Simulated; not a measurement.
# How λ of LaIrSi₃ changes with the meshes

LaIrSi₃ in the tetragonal space group I4mm; a = 4.255 Å and c = 9.812 Å. Computed with PBEsol. λ is the coupling constant of electrons and phonons, and the mesh of the coupling is the one on which the scattering of electrons was summed.

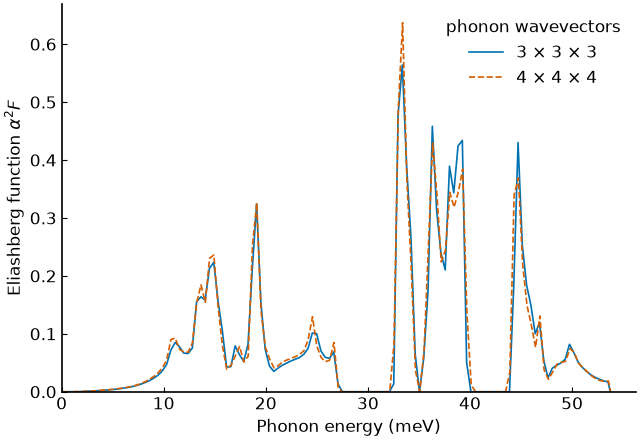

| phonon wavevectors | k-points | mesh of the coupling | λ | mean resistivity at 300 K (μΩ cm) |
| --- | --- | --- | --- | --- |
| 3 × 3 × 3 | 9 × 9 × 9 | 16 × 16 × 16 | 0.363 | 24.9 |
| 4 × 4 × 4 | 12 × 12 × 12 | 20 × 20 × 20 | 0.373 | 24.9 |

From the coarser to the finer set of meshes λ goes from 0.363 to 0.373, a change of 2.8 %. The meshes of electrons and phonons grow together, so the change belongs to both. Halving the mesh of the coupling within the last run changes λ by 10 %, so it is settled no better than that. How far the last value still is from that of endlessly fine meshes can't be read off these runs.

Spin–orbit coupling is left out; with Ir in the crystal it can change these values noticeably.

What the underlying runs cost (DFPT phonons and electron-phonon coupling, PBEsol, LaSi3Ir, 5 atoms, cutoff 420 eV), all on 1 × NVIDIA GB200 with 16 threads of Arm Neoverse V2, shared host:

| k-mesh | q-mesh | dense mesh | wall time |
| --- | --- | --- | --- |
| 9×9×9 | 3×3×3 | 16×16×16 | 91 s |
| 12×12×12 | 4×4×4 | 20×20×20 | 4.3 min |
